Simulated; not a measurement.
**Single-point calculation of MgAl₁₆**

MgAl₁₆ (slab, 17 atoms in the cell), computed with DFT, PBE, dispersion d3bjatm, plane waves, PAW, no spin polarisation.

The structure derives from an entry of the Crystallography Open Database. Figures and captions count atoms from 1; the log counts them from 0 in places.

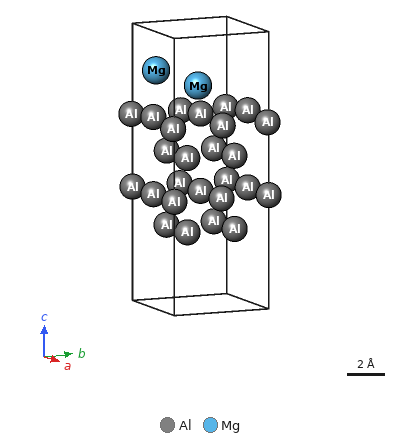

*The structure (spheres-only view of the cell of the calculation, with the vacuum cut short, seen slightly off an axis). An atom can appear more than once, as a periodic image.*

Results in brief:

| quantity | value |
| --- | --- |
| outcome | converged |
| electrons treated | 58 |
| free energy | −10523.4343 eV |
| Fermi energy | 0.390 eV |
| gap on the k-point mesh | none (metallic) |
| largest force (length of the vector) | 0.349 eV/Å |
| hardware | 2 threads of AMD EPYC (Zen 3), 32 GiB of memory available, shared host |
| wall time | 21 s (CPU time 41 s) |
| peak memory | 0.95 GiB |

Remarks:

Settings chosen away from the usual ones: hamiltonian.dispersion set to d3bjatm (from d3bj).

Input file:
```yaml
crystal:
  lattice:
    - [5.6324246416, 0.0, 0.0]
    - [0.0, 5.6324246416, 0.0]
    - [0.0, 0.0, 24.9740884879]
  atoms:
    - { symbol: Al, position: [0.25, 0.25, 0.3403527622] }
    - { symbol: Al, position: [0.25, 0.75, 0.3403527622] }
    - { symbol: Al, position: [0.75, 0.25, 0.3403527622] }
    - { symbol: Al, position: [0.75, 0.75, 0.3403527622] }
    - { symbol: Al, position: [0.5, 0.5, 0.4200899198] }
    - { symbol: Al, position: [0.5, 0.0, 0.4200899198] }
    - { symbol: Al, position: [0.0, 0.5, 0.4200899198] }
    - { symbol: Al, position: [0.0, 0.0, 0.4200899198] }
    - { symbol: Al, position: [0.7440170165, 0.75, 0.5022938924] }
    - { symbol: Al, position: [0.744829082, 0.25, 0.5046028329] }
    - { symbol: Al, position: [0.2559829835, 0.75, 0.5022938924] }
    - { symbol: Al, position: [0.255170918, 0.25, 0.5046028329] }
    - { symbol: Al, position: [0.0, -0.0125339749, 0.5813611114] }
    - { symbol: Al, position: [0.0, 0.5125339749, 0.5813611114] }
    - { symbol: Al, position: [0.5, -0.0005281626, 0.5911211079] }
    - { symbol: Al, position: [0.5, 0.5005281626, 0.5911211079] }
    - { symbol: Mg, position: [0.0, 0.25, 0.6738652038] }
basis:
  ecutwfc: 420
kpoints:
  mp_grid: { grid: [5, 5, 1] }
hamiltonian:
  xc: pbe
  dispersion: d3bjatm
scf:
  occupations: { method: gaussian, width: 0.1 }
output:
  forces: true
  eigenvalues: true
efield:
  axis: 3
  dipole_correction: true
  ramp_width: 0.04
```

Command:
```bash
dft run input.yaml --threads 2 --pin off --max-ram 5120MiB --backend cpu --events-out ev --progress --plain --runs-dir out
```

Log:
```
Engine: dft, x86_64-unknown-linux-gnu
Pseudopotentials: kind: paw
Pseudopotential: Al, paw, valence charge 3, recommended cutoff 420 eV (normal), Al.paw
Pseudopotential: Mg, paw, valence charge 10, recommended cutoff 420 eV (normal), Mg.paw
Functional definition: PBE
  parameter kappa = 0.804
  parameter beta = 0.06672455060314922
  exchange = pbe_x(kappa = kappa, mu = beta*pi^2/3)
  correlation = pbe_c(beta = beta)
Crystal: 17 atoms, lattice volume = 792.283 Å³
Basis set: ecut = 420 eV, 15487 PW (Γ), exchange–correlation on 80×80×360 points (8 copies of the dense FFT grid, shifted against one another)
Bands: 46, of which v1, the nominal top of the filled ones, is band 29 counted from 1 (28 counted from 0)
Symmetry: 4 space group operations
Space group: Pmm2 (ITA 25), of the structure as read, at distance tolerance 9.3e-5 Å
k-points: 9 of 25
Non-local potential: Al, projectors of the file, l = 0: 2, l = 1: 2, l = 2: 1
Non-local potential: Mg, projectors of the file, l = 0: 3, l = 1: 2, l = 2: 1
PAW form: soft (Blöchl's): semilocal exchange-correlation on the pseudo side does not see the compensation charge
PAW one-centre angular grid: Al, 110 points (default); XC on 64 Gauss nodes
PAW one-centre angular grid: Mg, 110 points (default); XC on 64 Gauss nodes
Initial density: superposition of atomic densities (neutral atoms: chi_scale 0, normalization atom), corrected by the library's trained network
Initial wavefunctions: pseudopotential atomic-orbital guess
Functional: x = pbe(κ = 0.804, μ = 0.2195149727645171), c = pbe(β = 0.06672455060314922)
SCF iter   1: F=—  HF=-10523.430969 eV  |F-HF|=—  |Δ(HF+E_count)|=         —  Δρ=1.24e-3  dr2=3.64e-2  ethr=1.77e-3  p=0.165 e·Å  D=3.77e-2 V/Å  ΔV_dip=-0.94 eV  dr2_dipole=1.72e-3  V_vac-E_F(+/−)=3.27/4.21 eV  ⟨swp⟩=20.1  Hψ=3147  notcnv=0  defer=1
efield: sawtooth ramp at fractional position 0.9871 (placed from the atoms, in the widest stretch of the axis that holds none; the zero of the levels goes with the place), width 0.0400; the density the first Hamiltonian is built on has a dipole p = 0.165 e·Å; the dipole correction subtracts the counter field D = 3.77e-2 V/Å, which shifts the + side's vacuum level by -0.94 eV against the − side's; the planar-averaged density in the ramp window peaks in size at 1.1e-5 e/Å³
preconditioner: auto → LDOS  [metal: Δε(μ)=0.040 eV  Ē_g=6.048 eV  σ=0.100 eV  W_gap=0.22  n_scr=86 (ndim 8)  ℏωp=9.3 eV  f_vac=0.506  D(μ)=8.30/eV (n_scr^D=38)  β→1.0]
SCF iter   2: F=—  HF=-10523.433371 eV  |F-HF|=—  |Δ(HF+E_count)|=   2.40e-3  Δρ=4.04e-4  dr2=3.45e-3  ethr=6.28e-5  p=0.168 e·Å  D=3.85e-2 V/Å  ΔV_dip=-0.96 eV  dr2_dipole=6.51e-6  V_vac-E_F(+/−)=3.36/4.32 eV  ⟨swp⟩=2.8  Hψ=847  notcnv=0  defer=30
SCF iter   3: F=—  HF=-10523.433800 eV  |F-HF|=—  |Δ(HF+E_count)|=   4.29e-4  Δρ=1.73e-4  dr2=7.14e-4  ethr=5.94e-6  p=0.166 e·Å  D=3.79e-2 V/Å  ΔV_dip=-0.95 eV  dr2_dipole=8.58e-6  V_vac-E_F(+/−)=3.37/4.32 eV  ⟨swp⟩=2.1  Hψ=559  notcnv=0  defer=30
SCF iter   4: F=—  HF=-10523.433727 eV  |F-HF|=—  |Δ(HF+E_count)|=   7.34e-5  Δρ=4.35e-5  dr2=5.61e-5  ethr=1.23e-6  p=0.164 e·Å  D=3.76e-2 V/Å  ΔV_dip=-0.94 eV  dr2_dipole=4.47e-6  V_vac-E_F(+/−)=3.38/4.32 eV  ⟨swp⟩=2.1  Hψ=588  notcnv=0  defer=30
SCF iter   5: F=—  HF=-10523.434303 eV  |F-HF|=—  |Δ(HF+E_count)|=   5.76e-4  Δρ=1.39e-5  dr2=5.44e-6  ethr=9.67e-8  p=0.164 e·Å  D=3.74e-2 V/Å  ΔV_dip=-0.93 eV  dr2_dipole=5.56e-7  V_vac-E_F(+/−)=3.38/4.31 eV  ⟨swp⟩=2.2  Hψ=596  notcnv=0  defer=30
SCF iter   6: F=—  HF=-10523.434304 eV  |F-HF|=—  |Δ(HF+E_count)|=   1.32e-6  Δρ=3.58e-6  dr2=4.29e-7  ethr=9.38e-9  p=0.163 e·Å  D=3.73e-2 V/Å  ΔV_dip=-0.93 eV  dr2_dipole=2.95e-8  V_vac-E_F(+/−)=3.38/4.31 eV  ⟨swp⟩=2.3  Hψ=552  notcnv=0  defer=30
SCF iter   7: F=-10523.434305 eV  HF=-10523.434304 eV  |F-HF|=3.74e-8  |Δ(HF+E_count)|=   2.06e-7  Δρ=1.11e-6  dr2=2.00e-8  ethr=1.72e-10  p=0.163 e·Å  D=3.73e-2 V/Å  ΔV_dip=-0.93 eV  dr2_dipole=8.24e-10  V_vac-E_F(+/−)=3.38/4.31 eV  ⟨swp⟩=22.7  Hψ=2627  notcnv=0
SCF 1 converged in 7 iterations: F = -10523.434305 eV  dr2 = 2.00e-8
  greatest PAW one-centre occupation: 1.000 electrons in one spin orbital (limit 2), on the Mg atom at site 16 (counted from 0), in its partial waves of l = 0
```

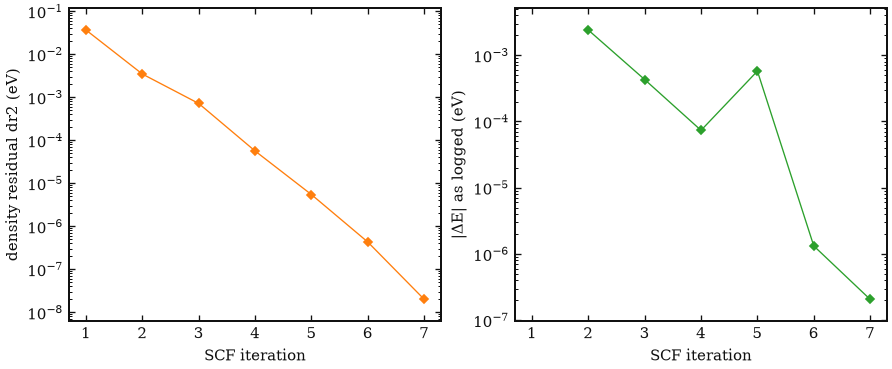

*Convergence of the self-consistent field: density residual dr2 and size of the energy change against the SCF iteration.*

The residual falls at every step.

```
SCF converged after 7 iterations
Free energy (F): -10523.434305 eV
Harris-Foulkes:  -10523.434304 eV  (|F-HF|=3.74e-8)
Internal energy: -10523.391158 eV  (E = F + TS)
E sigma→0 (E₀):  -10523.412731 eV
Entropy (-TS):   -0.043147 eV (-2.538 meV/atom)
Fermi energy:    0.390347 eV
Dipole field:    D = 0.037245 V/Å  (p = 0.163073 e·Å, saw-weighted, corrected)
Work function:   Φ+ = 3.3806 eV   Φ− = 4.3108 eV
Levels:          The Fermi level and band energies are counted from a zero that moves with the ramp; work functions are not
--- Per-component energies (eV) ---
  E_band       = -592.341096
  E_kinetic    = 424.516318
  E_local      = -15967.314794  (includes V_loc(G=0)·N_el)
  E_nonlocal   = 265.483824
  E_hartree    = 7630.098847
  E_xc         = -654.524089
  E_vxc        = -486.891074  (∫ρ·V_xc dr)
  E_paw        = -7770.865917  (= ΣΔE_a)
  E_vpaw       = -88.779529  (= ΣTr[D̂ρ^β])
  E_aug_tail   = -0.000036  (compensation charges beyond the density's cutoff)
  E_efield     = 0.003037  (sawtooth field / dipole correction)
  E_vefield    = 0.445181  (∫n·V_field dr)
  E_ewald      = 5553.315904
  E_disp       = -4.104251  (pairwise vdW)
  E_smearing   = -0.043147  (= −TS)
  E_closure    = 0.000000  (closes the sum)
  Σ components = -10523.434305   (vs F -10523.434305, Δ=0.00e0)
--- Forces (eV/Å), atoms counted from 1 ---
  atom   1  Al     0.00513004     0.00000000    -0.25817836
  atom   2  Al     0.01363031     0.00000000    -0.29199818
  atom   3  Al    -0.00513004     0.00000000    -0.25817836
  atom   4  Al    -0.01363031     0.00000000    -0.29199818
  atom   5  Al     0.00000000     0.00268876     0.20264866
  atom   6  Al     0.00000000    -0.00268876     0.20264866
  atom   7  Al     0.00000000     0.01229195     0.34849931
  atom   8  Al     0.00000000    -0.01229195     0.34849931
  atom   9  Al     0.00077496     0.00000000    -0.00050256
  atom  10  Al     0.00126436     0.00000000    -0.00042031
  atom  11  Al    -0.00077496     0.00000000    -0.00050256
  atom  12  Al    -0.00126436     0.00000000    -0.00042031
  atom  13  Al    -0.00000000     0.00149326    -0.00292282
  atom  14  Al     0.00000000    -0.00149326    -0.00292282
  atom  15  Al    -0.00000000     0.00034081    -0.00010036
  atom  16  Al     0.00000000    -0.00034081    -0.00010036
  atom  17  Mg     0.00000000     0.00000000     0.00592533
  max |Σ_I F_I| component: 2.40e-5 eV/Å
--- Band table (eV; the first three rows and the last of 9) ---
  k-point 0: bands = ["-76.2832", "-43.0472", "-43.0445", "-43.0351", "-10.3472", "-9.0496", "-6.9348", "-5.7974", "-5.7831", "-5.7595", "-5.7549", "-4.5670", "-4.5064", "-4.4928", "-4.4831", "-4.3458", "-2.6086", "-2.4762", "-2.4282", "-2.3836", "-2.1343", "-1.9631", "-1.9549", "-0.7852", "-0.7598", "-0.5760", "-0.5118", "-0.2748", "0.0191", "0.1830", "0.1842", "0.3180", "0.7734", "0.8208", "1.2199", "1.2703", "1.9227", "2.1592", "2.2152", "2.3418", "2.5070", "2.7368", "2.9324", "3.5637", "3.7343", "3.7666"]
  k-point 1: bands = ["-76.2832", "-43.0472", "-43.0445", "-43.0351", "-10.1614", "-8.8652", "-7.4030", "-6.7512", "-6.1304", "-5.6042", "-5.5823", "-4.3440", "-4.3052", "-4.2365", "-4.0039", "-3.8057", "-2.9982", "-2.9832", "-2.5641", "-2.3891", "-2.2073", "-2.0389", "-1.7650", "-1.7346", "-1.4826", "-0.4573", "-0.0758", "0.2458", "0.2879", "0.3549", "0.3938", "0.6738", "0.8007", "0.8509", "2.0087", "2.0869", "2.1103", "2.2487", "2.3438", "2.5950", "2.7364", "2.8664", "3.3056", "3.7301", "3.8781", "4.0445"]
  k-point 2: bands = ["-76.2832", "-43.0472", "-43.0445", "-43.0351", "-9.6057", "-8.6827", "-8.3133", "-7.3990", "-6.2069", "-5.3051", "-5.0700", "-5.0477", "-4.1887", "-4.1671", "-3.8140", "-3.7743", "-3.6688", "-2.9410", "-2.9024", "-2.7459", "-1.8475", "-1.6826", "-1.5197", "-1.5088", "-0.9433", "-0.8227", "-0.6370", "-0.2425", "0.4659", "0.8269", "0.8677", "1.0371", "1.5448", "1.7045", "1.7374", "2.1888", "2.2813", "2.8109", "2.8209", "3.0325", "3.0540", "3.1376", "3.7368", "3.7815", "3.9338", "4.2594"]
  k-point 8: bands = ["-76.2832", "-43.0472", "-43.0445", "-43.0351", "-8.8683", "-7.9613", "-7.9449", "-7.5794", "-7.0440", "-6.6825", "-6.6503", "-5.7605", "-5.4753", "-4.6007", "-4.5539", "-3.6896", "-2.9617", "-2.1245", "-1.9536", "-1.1565", "-0.9034", "-0.8891", "-0.8122", "-0.6105", "-0.0373", "0.0912", "0.3505", "0.4021", "0.5970", "0.8214", "1.0047", "1.1020", "1.1754", "2.1984", "2.2475", "2.2976", "2.3618", "2.4384", "2.6034", "2.7076", "2.8271", "2.9773", "3.1619", "3.6915", "3.8574", "3.9232"]
```

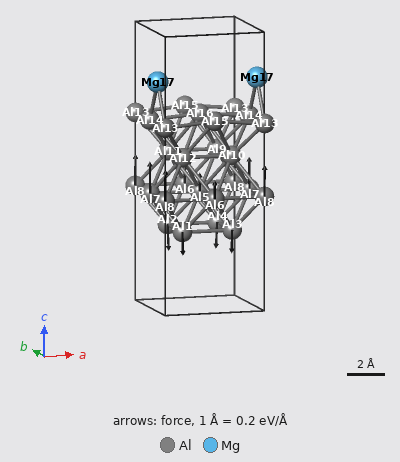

*Forces on the atoms as black arrows (ball-and-stick view of the cell of the calculation, with the vacuum cut short, seen slightly off an axis; atoms are numbered from 1 in the order of the input); the smallest are left out.*

The largest act on Al7, Al8 (0.35 eV/Å); Al2, Al4 (0.29 eV/Å); Al1, Al3 (0.26 eV/Å); Al5, Al6 (0.20 eV/Å). The geometry is not a stationary point of this energy.

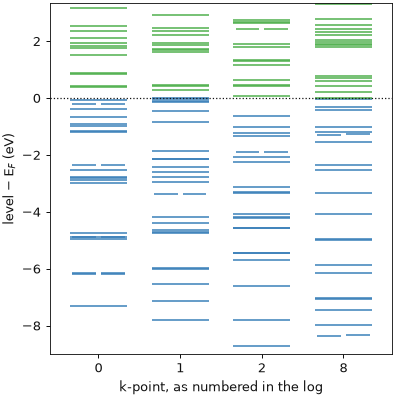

*Kohn–Sham levels near the Fermi level (dotted) at the few k-points that the log prints; levels within 0.02 eV of each other stand side by side.*

The system is metallic on the full mesh.
